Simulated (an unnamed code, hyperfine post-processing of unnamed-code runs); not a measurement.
## Hyperfine shifts in Ni(OH)2 from spin-polarised DFT

Aim: the shifts that the unpaired electrons of Ni give to the NMR lines of 1H and 17O in Ni(OH)2 at 340 K.

Main program and level: unnamed code; DFT, PBEsol+U, plane-wave PAW, default files (PAW set soft_2), collinear spin, scalar-relativistic.

### 1. The starting structure

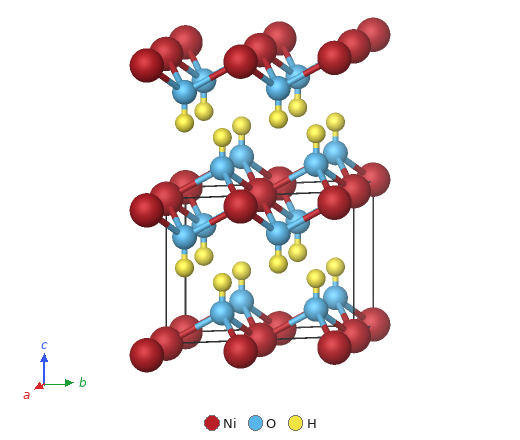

The starting structure, seen slightly off an axis (nickel red, oxygen blue, hydrogen yellow). 2×1×2 cells are drawn. Bonds to atoms that aren't drawn are left out. Some periodic images of atoms are drawn too.

The cell is an entry of the Crystallography Open Database; it need not be the form that is stable at ambient conditions. The run's cell holds 10 atoms, a multiple of the primitive cell, so that one ion can be reversed against another. The atoms were relaxed beforehand at this level of theory at fixed cell, with all moments parallel.

### 2. Saturated spin state

With all Ni moments parallel, the spin density at each nucleus is that of the fully magnetised paramagnet. A Hubbard U holds the open shell closer to the ion than the plain functional does, which changes how much spin reaches the ligands.

input.yaml

```yaml
crystal:
  lattice:
    - [3.1268, 0.0, 0.0]
    - [-3.1268, 5.41577646, 0.0]
    - [0.0, 0.0, 4.606]
  atoms:
    - { symbol: Ni, position: [0.0, 0.0, 0.0], spin: 2.0 }
    - { symbol: Ni, position: [0.0, 0.5, 0.0], spin: 2.0 }
    - { symbol: O, position: [0.6666662929, 0.1666662929, 0.7798432948] }
    - { symbol: O, position: [0.6666662929, 0.6666662929, 0.7798432948] }
    - { symbol: O, position: [0.3333337071, 0.3333337071, 0.2201567052] }
    - { symbol: O, position: [0.3333337071, 0.8333337071, 0.2201567052] }
    - { symbol: H, position: [0.6666621001, 0.1666621001, 0.5679466388] }
    - { symbol: H, position: [0.6666621001, 0.6666621001, 0.5679466388] }
    - { symbol: H, position: [0.3333378999, 0.3333378999, 0.4320533612] }
    - { symbol: H, position: [0.3333378999, 0.8333378999, 0.4320533612] }
magnetization:
  spin_polarized: true
kpoints:
  mp_grid: { grid: [8, 8, 5] }
scf:
  lower_state_search: "off"
  occupations: { method: fermi_dirac, width: 0.02 }
hamiltonian:
  xc: pbesol
  hubbard: [{ species: Ni, l: d, u_eff: 5 }]
output:
  efg:
    contact_densities: true
    quadrupole_moments_barn: { Ni: 0.162, O: -0.02558, H: 0.00285783 }
  forces: false
  write_density: true
  write_potential: true
  elf: true
  volumetric_format: npy
```

Run with:

```sh
dft run input.yaml --threads 4 --pin off --max-ram 8192MiB --backend cpu --events-out ev --progress --plain --runs-dir out
```

Numbers of over 12 decimals in the logs are rounded to 6 here.

The log of the run:

```text
[a pick of lines, long numbers rounded; other set-up, energy and force rows are left out]
Functional definition: PBEsol
Crystal: 10 atoms, lattice volume = 77.998 Å³
Basis set: ecut = 420 eV, 1527 PW (Γ)
Symmetry: 8 space group operations
Magnetic group: BNS 12.58 (UNI 65), of the structure as read, at distance tolerance 4.3e-5 Å
k-points: 105 of 320
Functional: x = pbesol(κ = 0.804, μ = 0.123457), c = pbesol(β = 0.046)
SCF iter   1: F=—  HF=-13928.534517 eV  |F-HF|=—  |Δ(HF+E_count)|=         —  Δρ=3.55e-1 (↑9.41e-2 ↓3.55e-1)  dr2=1.24e2  dr2_m=1.38e1  M=0.488 μB ∫|m|=0.499 μB  β_m=0.30  ethr=3.10e-3  ⟨swp⟩=5.7  Hψ=34133  notcnv=0  defer=16
preconditioner: auto → Kerker (q_TF=auto, 2.640 Å⁻¹)  [metal: Δε(μ)=0.017 eV  Ē_g=16.639 eV  σ=0.020 eV  W_gap=0.21  n_scr=20 (ndim 8)  ℏωp=29.1 eV  f_vac=0.003  D(μ)=3.44/eV (n_scr^D=34)]
SCF iter   2: F=—  HF=-13911.093428 eV  |F-HF|=—  |Δ(HF+E_count)|=    1.74e1  Δρ=6.50e-2 (↑6.23e-2 ↓6.50e-2)  dr2=7.02e0  dr2_m=1.27e0  M=4.000 μB ∫|m|=4.015 μB  β_m=0.30  ethr=3.10e-3  ⟨swp⟩=4.0  Hψ=24578  notcnv=0  defer=914
preconditioner: auto → Resta (q_TF=auto, 2.640 Å⁻¹)  ε∞=4.7  [insulator: Δε(μ)=0.564 eV  Ē_g=15.160 eV  σ=0.020 eV  W_gap=1.00  n_scr=20 (ndim 8)  ℏωp=29.1 eV  f_vac=0.001  D(μ)=0.00/eV (n_scr^D=0)  ε∞_Penn≈4.7]
SCF iter   3: F=—  HF=-13910.801098 eV  |F-HF|=—  |Δ(HF+E_count)|=   2.92e-1  Δρ=5.25e-2 (↑3.84e-2 ↓5.25e-2)  dr2=3.67e0  dr2_m=7.75e-1  M=4.000 μB ∫|m|=4.024 μB  β_m=0.30  ethr=3.10e-3  ⟨swp⟩=2.4  Hψ=16228  notcnv=0  defer=1247
SCF iter   4: F=—  HF=-13911.131245 eV  |F-HF|=—  |Δ(HF+E_count)|=   3.30e-1  Δρ=3.70e-2 (↑2.58e-2 ↓3.70e-2)  dr2=1.76e0  dr2_m=2.80e-1  M=4.000 μB ∫|m|=4.035 μB  β_m=0.64  ethr=3.10e-3  ⟨swp⟩=2.1  Hψ=11989  notcnv=0  defer=1405
SCF iter   5: F=—  HF=-13912.393338 eV  |F-HF|=—  |Δ(HF+E_count)|=    1.26e0  Δρ=8.95e-3 (↑8.27e-3 ↓8.95e-3)  dr2=5.81e-2  dr2_m=2.75e-2  M=4.000 μB ∫|m|=4.057 μB  β_m=0.79  ethr=2.76e-3  ⟨swp⟩=3.1  Hψ=15232  notcnv=0  defer=1399
SCF iter   6: F=—  HF=-13912.521726 eV  |F-HF|=—  |Δ(HF+E_count)|=   1.28e-1  Δρ=1.69e-2 (↑8.50e-3 ↓1.69e-2)  dr2=3.04e-1  dr2_m=1.62e-2  M=4.000 μB ∫|m|=4.059 μB  β_m=0.79  ethr=9.07e-5  ⟨swp⟩=3.2  Hψ=19628  notcnv=0  defer=1318
SCF iter   7: F=—  HF=-13912.448211 eV  |F-HF|=—  |Δ(HF+E_count)|=   7.35e-2  Δρ=2.46e-3 (↑1.05e-3 ↓2.46e-3)  dr2=4.87e-3  dr2_m=1.26e-3  M=4.000 μB ∫|m|=4.052 μB  β_m=0.89  ethr=9.07e-5  ⟨swp⟩=3.0  Hψ=17020  notcnv=0  defer=1318
SCF iter   8: F=—  HF=-13912.449762 eV  |F-HF|=—  |Δ(HF+E_count)|=   1.55e-3  Δρ=5.79e-4 (↑3.57e-4 ↓5.79e-4)  dr2=4.69e-4  dr2_m=1.45e-5  M=4.000 μB ∫|m|=4.049 μB  β_m=0.95  ethr=7.60e-6  ⟨swp⟩=2.0  Hψ=15336  notcnv=0  defer=1335
SCF iter   9: F=—  HF=-13912.449897 eV  |F-HF|=—  |Δ(HF+E_count)|=   1.36e-4  Δρ=1.92e-4 (↑6.68e-5 ↓1.92e-4)  dr2=4.17e-5  dr2_m=4.16e-6  M=4.000 μB ∫|m|=4.049 μB  β_m=0.97  ethr=7.33e-7  ⟨swp⟩=2.2  Hψ=11209  notcnv=0  defer=1335
SCF iter  10: F=—  HF=-13912.449914 eV  |F-HF|=—  |Δ(HF+E_count)|=   1.67e-5  Δρ=5.05e-5 (↑2.57e-5 ↓5.05e-5)  dr2=3.20e-6  dr2_m=3.20e-7  M=4.000 μB ∫|m|=4.049 μB  β_m=0.99  ethr=6.52e-8  ⟨swp⟩=2.0  Hψ=11836  notcnv=0  defer=1335
SCF iter  11: F=—  HF=-13912.449916 eV  |F-HF|=—  |Δ(HF+E_count)|=   1.51e-6  Δρ=2.34e-5 (↑1.53e-5 ↓2.34e-5)  dr2=7.50e-7  dr2_m=4.75e-8  M=4.000 μB ∫|m|=4.049 μB  β_m=0.81  ethr=5.01e-9  ⟨swp⟩=2.2  Hψ=13770  notcnv=0  defer=1335
SCF iter  12: F=-13912.449916 eV  HF=-13912.449916 eV  |F-HF|=1.04e-8  |Δ(HF+E_count)|=   1.41e-7  Δρ=4.75e-6 (↑2.74e-6 ↓4.75e-6)  dr2=1.20e-8  dr2_m=4.78e-9  M=4.000 μB ∫|m|=4.049 μB  ethr=1.56e-10  ⟨swp⟩=8.7  Hψ=41379  notcnv=0
SCF 1 converged in 12 iterations: F = -13912.449916 eV  dr2 = 1.20e-8
SCF converged after 12 iterations
Magnetization: 4.0000 μB (34.0000 up, 30.0000 down)
Absolute magnetization: 4.0456 μB (∫|ρ↑−ρ↓|, with the PAW one-centre terms)
Per-site moments (μB) at R_I (Å): [(1.690806, 0.854108), (1.690806, 0.854108), (0.053257, 0.402598), (0.053257, 0.402598), (0.053257, 0.402598), (0.053257, 0.402598), (0.00105737, 0.402598), (0.00105737, 0.402598), (0.00105737, 0.402598), (0.00105737, 0.402598)]
Free energy (F): -13912.449916 eV
Fermi energy:    7.843235 eV
--- PAW observables at the nuclei: V_zz in 10²¹ V/m², potentials from the cell's mean, atoms counted from 1 ---
  atom   1  Ni V_zz =    -0.306742   η = 0.0029   by run symmetry: allowed   C_q = -1.2016 MHz
            electrostatic potential = -3564.747627 V   contact ρ = 130110.698442 e/Å³   contact ρ_s (e/Å³): all electrons -2.470183, valence +2.696953
  atom   2  Ni V_zz =    -0.306742   η = 0.0029   by run symmetry: allowed   C_q = -1.2016 MHz
            electrostatic potential = -3564.747627 V   contact ρ = 130110.698442 e/Å³   contact ρ_s (e/Å³): all electrons -2.470183, valence +2.696953
  atom   3  O  V_zz =   +11.115413   η = 0.0000   by run symmetry: allowed   C_q = -6.8751 MHz
            electrostatic potential = -620.691274 V   contact ρ = 2142.035746 e/Å³   contact ρ_s (e/Å³): all electrons +1.458843, valence +1.630086
  atom   4  O  V_zz =   +11.115413   η = 0.0000   by run symmetry: allowed   C_q = -6.8751 MHz
            electrostatic potential = -620.691274 V   contact ρ = 2142.035746 e/Å³   contact ρ_s (e/Å³): all electrons +1.458843, valence +1.630086
  atom   5  O  V_zz =   +11.115413   η = 0.0000   by run symmetry: allowed   C_q = -6.8751 MHz
            electrostatic potential = -620.691274 V   contact ρ = 2142.035746 e/Å³   contact ρ_s (e/Å³): all electrons +1.458843, valence +1.630086
  atom   6  O  V_zz =   +11.115413   η = 0.0000   by run symmetry: allowed   C_q = -6.8751 MHz
            electrostatic potential = -620.691274 V   contact ρ = 2142.035746 e/Å³   contact ρ_s (e/Å³): all electrons +1.458843, valence +1.630086
  atom   7  H  V_zz =    +4.057904   η = 0.0000   by run symmetry: allowed   C_q = +0.2804 MHz
            electrostatic potential = -38.923601 V   contact ρ = 2.960748 e/Å³   contact ρ_s (e/Å³): all electrons +0.001685, valence +0.001647
  atom   8  H  V_zz =    +4.057904   η = 0.0000   by run symmetry: allowed   C_q = +0.2804 MHz
            electrostatic potential = -38.923601 V   contact ρ = 2.960748 e/Å³   contact ρ_s (e/Å³): all electrons +0.001685, valence +0.001647
  atom   9  H  V_zz =    +4.057904   η = 0.0000   by run symmetry: allowed   C_q = +0.2804 MHz
            electrostatic potential = -38.923601 V   contact ρ = 2.960748 e/Å³   contact ρ_s (e/Å³): all electrons +0.001685, valence +0.001647
  atom  10  H  V_zz =    +4.057904   η = 0.0000   by run symmetry: allowed   C_q = +0.2804 MHz
            electrostatic potential = -38.923601 V   contact ρ = 2.960748 e/Å³   contact ρ_s (e/Å³): all electrons +0.001685, valence +0.001647
--- Band table (eV; the first three rows and the last of 210) ---
  k-point 0 ↑: bands = ["-96.8981", "-96.8974", "-57.4580", "-57.4496", "-57.4468", "-57.4468", "-57.3328", "-57.3313", "-13.2462", "-12.3190", "-12.0939", "-11.8065", "-2.3415", "-0.6051", "-0.3321", "0.3973", "0.3973", "0.5103", "0.7459", "2.0213", "2.5543", "2.5543", "2.5881", "2.8359", "2.8983", "3.0728", "3.4882", "3.6042", "4.1316", "4.9960", "4.9960", "6.2572", "6.2572", "6.4120", "9.2262", "13.3472", "13.5033", "15.0004", "15.5540", "17.2110", "18.2288", "19.0518", "20.4287", "21.7645"]
  k-point 1 ↑: bands = ["-96.8981", "-96.8974", "-57.4580", "-57.4496", "-57.4468", "-57.4468", "-57.3328", "-57.3313", "-13.1300", "-12.3158", "-12.0891", "-11.9721", "-2.0336", "-0.9088", "-0.3514", "0.4031", "0.4031", "0.7218", "0.7733", "1.5120", "2.5537", "2.5537", "2.6177", "2.8174", "2.8951", "3.0995", "3.4725", "3.7077", "4.3452", "4.9365", "4.9365", "6.3047", "6.3195", "6.3196", "9.8066", "13.3203", "13.4838", "14.8043", "15.8479", "16.8183", "17.7619", "19.3716", "20.6138", "20.7948"]
  k-point 2 ↑: bands = ["-96.8981", "-96.8974", "-57.4580", "-57.4496", "-57.4468", "-57.4468", "-57.3328", "-57.3314", "-12.8089", "-12.3706", "-12.3106", "-12.0812", "-1.3188", "-1.2292", "-0.3955", "0.4124", "0.4124", "0.5449", "0.6844", "0.9541", "2.5528", "2.5528", "2.6660", "2.8914", "3.0667", "3.1125", "3.3869", "3.8894", "4.5419", "4.8495", "4.8495", "6.1154", "6.4105", "6.4105", "10.9891", "13.2903", "13.4002", "14.1182", "16.6038", "16.6912", "17.3397", "18.7673", "18.9738", "20.8658"]
  k-point 104 ↓: bands = ["-94.7208", "-94.7208", "-55.3015", "-55.3015", "-55.2967", "-55.2967", "-55.2660", "-55.2660", "-12.0200", "-12.0200", "-11.8711", "-11.8711", "-0.5060", "-0.5060", "-0.2054", "-0.2054", "2.5375", "2.5375", "2.9030", "2.9030", "3.3834", "3.3834", "3.6576", "3.6576", "3.9741", "3.9741", "4.4666", "4.4666", "4.8991", "4.8991", "10.0093", "10.0093", "10.1956", "10.1956", "13.8378", "13.8378", "15.3912", "15.3912", "16.5109", "16.5109", "17.0820", "17.0820", "18.9043", "18.9043"]
Occupation matrices written to <dir>
```

Elapsed: 14 s, on 4 threads of Arm Neoverse V2, shared host; peak memory 0.88 GiB.

The cell holds 4.00 μB on 2 Ni, so S = 1.00. The contact field is B = (2μ₀/3) μB ρ_s, 7.769 T for 1 e/Å³, and A_iso = γB/(2πS) sums over all ions. The valence part leaves out the polarisation of the shells that the files keep in the core (H has none; for Li and Na most or all inner electrons count as valence):

| site | atom | atoms in cell | links to Ni | field (T) | valence part (T) | A_iso (MHz) |
| --- | --- | --- | --- | --- | --- | --- |
| H | 7 | 4 | 3 Ni through links of 119° (3) | 0.0131 | 0.0128 | 0.557 |
| O | 3 | 4 | bonded to 3 Ni at 2.07 Å | 11.3 | 12.7 | -65.4 |

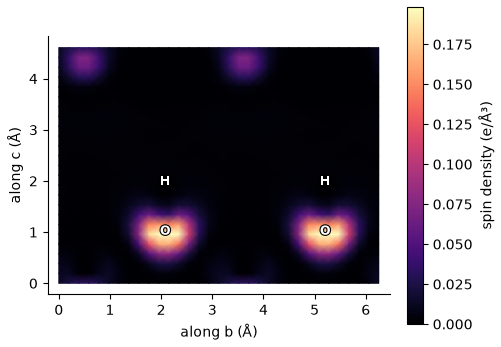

Spin density in the bc plane at fractional x = 0.333, with atoms of O and H within 0.2 Å of it.

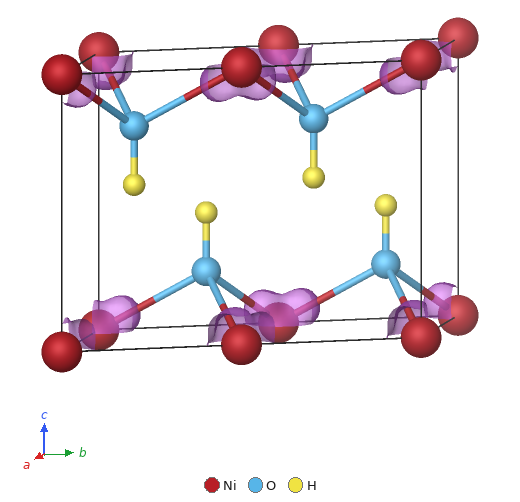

Surface of spin density = 0.35 e/Å³, which holds about 70 % of the integral of its size. Bonds to atoms that aren't drawn are left out.

### 3. Spin flips

Above the ordering point the moments are not free: their couplings set the Weiss constant, which scales every shift. Reversing one ion measures these couplings, and shows at once how much of each shift that ion sends.

Edit input.yaml of step 2 so:

```diff
@@ -6,4 +6,4 @@
   atoms:
-    - { symbol: Ni, position: [0.0, 0.0, 0.0], spin: 2.0 }
-    - { symbol: Ni, position: [0.0, 0.5, 0.0], spin: 2.0 }
+    - { symbol: Ni, position: [0.0, 0.0, 0.0], spin: -1.7 }
+    - { symbol: Ni, position: [0.0, 0.5, 0.0], spin: 1.7 }
     - { symbol: O, position: [0.6666662929, 0.1666662929, 0.7798432948] }
@@ -31,5 +31 @@
   forces: false
-  write_density: true
-  write_potential: true
-  elf: true
-  volumetric_format: npy
```

The log of the run:

```text
[a pick of lines, long numbers rounded; other set-up, energy and force rows are left out]
[...]
atom   1  Ni V_zz =    -0.380471   η = 0.3148   by run symmetry: allowed   C_q = -1.4904 MHz
[...]
atom   2  Ni V_zz =    -0.380448   η = 0.3149   by run symmetry: allowed   C_q = -1.4903 MHz
[...]
atom   3  O  V_zz =   +11.043734   η = 0.0189   by run symmetry: allowed   C_q = -6.8308 MHz
[...]
atom   4  O  V_zz =   +11.043747   η = 0.0189   by run symmetry: allowed   C_q = -6.8308 MHz
[...]
atom   5  O  V_zz =   +11.043747   η = 0.0189   by run symmetry: allowed   C_q = -6.8308 MHz
[...]
atom   6  O  V_zz =   +11.043734   η = 0.0189   by run symmetry: allowed   C_q = -6.8308 MHz
[...]
atom   7  H  V_zz =    +4.058440   η = 0.0009   by run symmetry: allowed   C_q = +0.2804 MHz
[...]
atom   8  H  V_zz =    +4.058435   η = 0.0009   by run symmetry: allowed   C_q = +0.2804 MHz
[...]
atom   9  H  V_zz =    +4.058435   η = 0.0009   by run symmetry: allowed   C_q = +0.2804 MHz
[...]
atom  10  H  V_zz =    +4.058440   η = 0.0009   by run symmetry: allowed   C_q = +0.2804 MHz
[...]
Occupation matrices written to <dir>
```

Elapsed: 17 s, on 4 threads; peak memory 0.88 GiB; 67 s of CPU time.

The parallel state has -13912.4499 eV at zero smearing. Each flip reverses one ion with all its periodic images. It gives an energy and, by half the change of the contact field, the share of that set of ions in each shift at 340 K (ppm; atoms of one site can get unlike shares):

| atom reversed | energy (eV) | change (meV) | H | O |
| --- | --- | --- | --- | --- |
| Ni1 | -13912.4500 | 0.0 | 8.1 / 26 | 10200 / 19700 |

In mean-field theory Θ = ΔE (S + 1) / (6 S k_B): Θ = 0 K. Couplings between an ion and its own images are missing, and in this cell images lie no farther than 1.2 times the shortest distance between magnetic ions, so couplings that may matter are lost and this Θ is not relied on. Θ = 0 is used for the shifts.

### 4. Other levels of theory

Spin transfer to the ligands hangs on how far the functional delocalises the open shell, so other levels show how much the fields depend on it.

Contact fields (T) with all moments parallel; times on 4 threads of Arm Neoverse V2, shared host.

| level | moment (μB) | time | H | O |
| --- | --- | --- | --- | --- |
| PBEsol +U Ni 5 eV | 4.00 | 14 s | 0.0131 | 11.3 |
| PBEsol +U Ni 4 eV | 4.00 | 14 s | 0.0131 | 11.9 |
| PBEsol +U Ni 6.2 eV | 4.00 | 18 s | 0.0130 | 10.6 |

### 5. Shifts at temperature

The shift is δ = B · g μB (S + 1) / (3 k_B (T − Θ)) with g = 2; at 340 K and Θ = 0 K one tesla gives 2634 ppm. The anisotropy is a sum over point dipoles on the Ni ions, scaled alike; on atoms bound to Ni, spin in their own p shell adds an anisotropy that this leaves out.

| site | nucleus | δ_iso (ppm) | reduced anisotropy (ppm) | asymmetry |
| --- | --- | --- | --- | --- |
| H | 1H | 34 | 768 | 0.00 |
| O | 17O | 29900 | -457 | 0.00 |

The reduced anisotropy is δ_zz − δ_iso, with zz the principal value farthest from δ_iso. The Weiss constant adds its own doubt: exchange couplings from semilocal functionals with a U can miss even their sign, and a Θ lower by 100 K would lower every shift by 23 %.

1H MAS at 9.4 T (400.2 MHz), 20 kHz, 340 K; contact and dipolar shift alone, no orbital or quadrupolar part; lines under 1.5 % of the strongest are left out. Lines of the NMR spectrum (strongest = 100):

| position (ppm) | label | intensity |
| --- | --- | --- |
| -465.2 | H -10 | 3.6 |
| -415.3 | H -9 | 11 |
| -365.3 | H -8 | 37 |
| -315.3 | H -7 | 89 |
| -265.3 | H -6 | 100 |
| -215.4 | H -5 | 72 |
| -165.4 | H -4 | 51 |
| -115.4 | H -3 | 20 |
| -65.5 | H -2 | 27 |
| -15.5 | H -1 | 38 |
| 34.5 | H centre | 39 |
| 84.5 | H +1 | 26 |
| 134.4 | H +2 | 18 |
| 184.4 | H +3 | 34 |
| 234.4 | H +4 | 27 |
| 284.3 | H +5 | 15 |
| 334.3 | H +6 | 30 |
| 384.3 | H +7 | 20 |
| 434.3 | H +8 | 25 |
| 484.2 | H +9 | 15 |
| 534.2 | H +10 | 19 |
| 584.2 | H +11 | 23 |
| 634.1 | H +12 | 24 |
| 684.1 | H +13 | 20 |
| 734.1 | H +14 | 13 |
| 784.1 | H +15 | 7.4 |
| 834.0 | H +16 | 3.6 |
| 884.0 | H +17 | 1.5 |

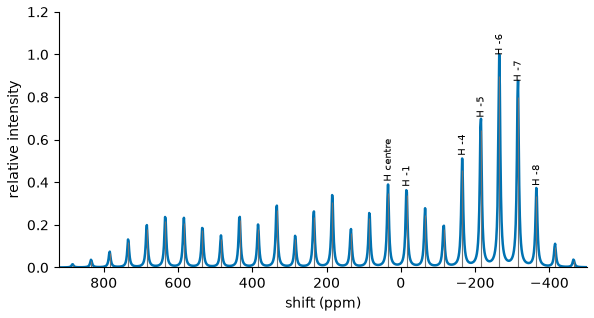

The NMR spectrum, broadened with Lorentzians of width 6.2 ppm; bars mark the lines.

### 6. Summary of results

```yaml
spin_of_ni: 1.00
weiss_constant_mean_field_rough_not_used: 0 K
1h_contact_shift_at_340_k_theta_0_k: 34 ppm
17o_contact_shift_at_340_k_theta_0_k: 29900 ppm
```

**Reading.** At 340 K the Ni moments shift 1H on H by 34 ppm and 17O on O by 29900 ppm, scaled with a pure Curie law. No measured Weiss constant is at hand, and the one from single flips is too rough to scale with, so the shifts are given for a pure Curie law; each 30 K of Θ would move them by about 9 %. Over the levels shown that keep the moment, the field at H runs from 0.0130 T (PBEsol +U Ni 6.2 eV) to 0.0131 T (PBEsol +U Ni 4 eV). 2 further runs of this session (trial settings, or flips that did not finish) are not shown. All this holds only well above the ordering temperature and the strongest exchange, neither of which is computed. The orbital (chemical) shift and the pseudocontact shift from g anisotropy are not included. g = 2 is used; Ni²⁺ has g near 2.2, which would raise the shifts by about a tenth. For anions bound to the magnetic ion the point-dipole anisotropy lacks the spin in their own p orbitals, and their lines are broad and relax fast. The dipole sum is for a spherical crystallite; bulk susceptibility, which broadens real lines, and quadrupolar couplings are left out.

[Logs are printed without paths, hosts, clocks, repeated set-up lines and the standing remarks that a program may print on its own settings, such as how far it seeks lower states.]

[Hosts, paths, dates, database ids (printed as entryN), source tags and the programs' standing remarks are cut or masked in the printed files.]
